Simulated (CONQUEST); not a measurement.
System: C, space group Fd-3m (No. 227).

Structure:
```cif
data_structure
_symmetry_space_group_name_H-M 'P 1'
_symmetry_Int_Tables_number 1
_cell_length_a 2.5221
_cell_length_b 2.5221
_cell_length_c 3.5667
_cell_angle_alpha 90.000
_cell_angle_beta 90.000
_cell_angle_gamma 90.000
_cell_volume 22.69
loop_
_atom_site_label
_atom_site_type_symbol
_atom_site_fract_x
_atom_site_fract_y
_atom_site_fract_z
_atom_site_occupancy
C1 C 0.00000 0.50000 0.25000 1
C2 C 0.50000 0.00000 0.75000 1
C3 C 0.00000 0.00000 0.50000 1
C4 C 0.50000 0.50000 0.00000 1
```

How it was computed, with CONQUEST 1.3: DFT in numerical atomic orbitals with pseudopotentials, no spin polarisation; energies at scaled volumes of the given cell, shape and fractions fixed, counted from the fit's minimum, third-order Birch-Murnaghan fit. Level: PBE.

k mesh 9×9×6; occupations Fermi–Dirac; smearing width 0.05 eV; potentials PseudoDojo NC PBE; program settings basis DZP, grid points 24,24,36.

Predict the energy and pressure against volume. The volume takes the values 5.3315, 5.4450, 5.5584, 5.6718, 5.7853, 5.8987, 6.0122 Å³/atom.

A third-order Birch–Murnaghan fit gives V0 = 5.77 Å³/atom, B0 = 431 GPa and B′ = 3.5. The energy is 49.61 meV/atom at volume 5.3315 Å³/atom and 13.25 meV/atom at 6.0122 Å³/atom; the lowest computed point is at volume 5.7853 Å³/atom (0.06 meV/atom), in a single well. The pressure falls from 39.32 GPa at volume 5.3315 Å³/atom to −16.46 GPa at 6.0122 Å³/atom, and changes sign near 5.77 Å³/atom.

| volume (Å³/atom) | energy (meV/atom) | pressure (GPa) |
| --- | --- | --- |
| 5.3315 | 49.61 | 39.32 |
| 5.4450 | 26.20 | 27.22 |
| 5.5584 | 10.73 | 16.86 |
| 5.6718 | 2.12 | 7.67 |
| 5.7853 | 0.06 | −1.58 |
| 5.8987 | 3.97 | −9.51 |
| 6.0122 | 13.25 | −16.46 |

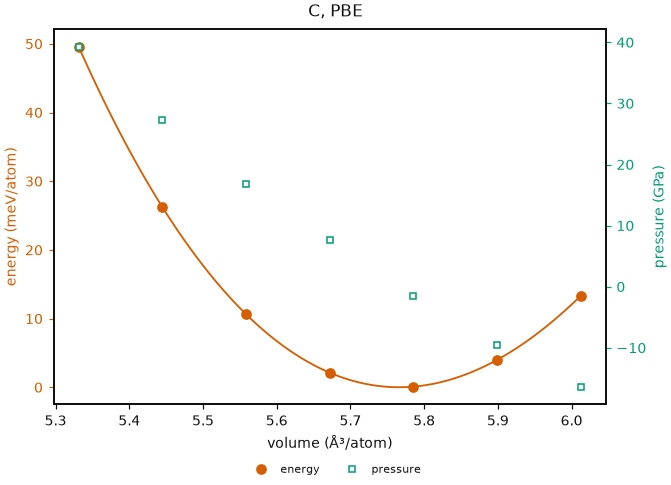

Cost: the PBE equation of state behind this took 7.4 min of wall time on one thread of Intel Xeon 6975P-C (Granite Rapids). The host was shared with other jobs.
